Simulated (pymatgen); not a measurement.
# CrO₂ seen with X-rays and with neutrons

CrO₂ (space group C2/m, No. 12), with a = 13.976 Å, b = 2.999 Å, c = 9.860 Å and β = 134.9° (computed by DFT). The two patterns below are simulations from the same structure, for Cu Kα₁ radiation (1.5406 Å) and neutrons of 2.0775 Å (without magnetic scattering). The axis d doesn’t depend on the wavelength, so lines of the same planes stand at the same place.

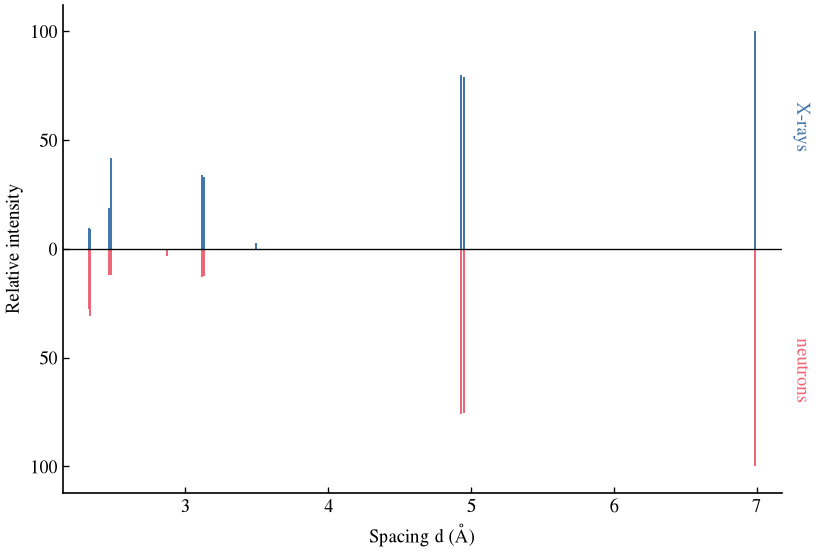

(201̄), at d = 6.988 Å, is the strongest line with both in the range shown. (112̄) goes from 42 % with X-rays to 3 % with neutrons. X-rays scatter from electrons, so Cr with 24 of them outweighs O with 8, and the atoms' scattering falls off towards small d. Neutrons scatter from nuclei, without such a fall-off, and with scattering lengths that have nothing to do with the number of electrons: 3.6 fm for Cr and 5.8 fm for O. The X-ray pattern was computed with the atoms at rest, the neutron pattern with B factors of 0.3 to 0.5 Å². Both patterns are scaled to their strongest line in the range shown; lines under about 2 % are missing. Whether CrO₂ takes this structure at room conditions isn't tested here.

Run times and hardware (pymatgen, CrO2), all on 1 thread of Arm Neoverse N1, shared host:

| run | wall time |
| --- | --- |
| X-ray powder pattern | 2.8 s |
| neutron powder pattern | 2.7 s |
